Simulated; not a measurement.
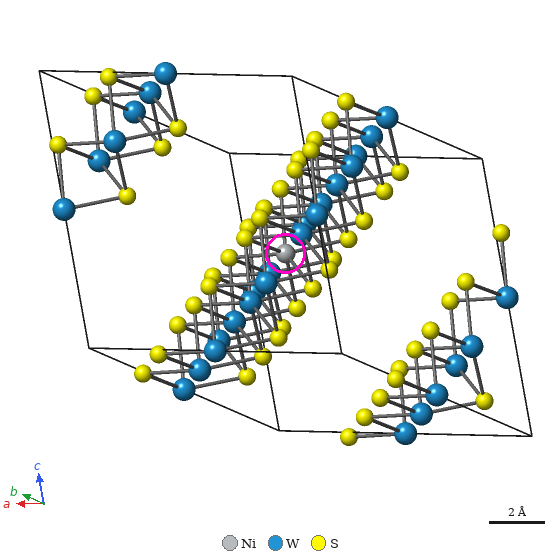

Ball-and-stick representation of a periodic structure, projected from a general direction. One supercell is framed, with atoms on its boundary repeated. The host is WS2, in a cell of 48 sites, and the cell is neutral. A ring marks the defect's site.

Identify the point defect.

Answer. Nickel on a tungsten site (a substitutional impurity). It is bonded to six S in a trigonal prismatic arrangement at about 2.4 Å. Not all metal-metal contacts are counted.

Level of theory and settings: unnamed code, DFT PBE, scalar-relativistic, plane waves, PAW, plane-wave cutoff 420 eV, a 2×2×2 k-point grid, Gaussian smearing of 0.01 eV, collinear spins.

Is the defect magnetic?

Answer. Yes, 4.0 μB in the cell.

The atoms were relaxed in the host's cell with the program, DFT PBE, scalar-relativistic, plane waves, PAW.
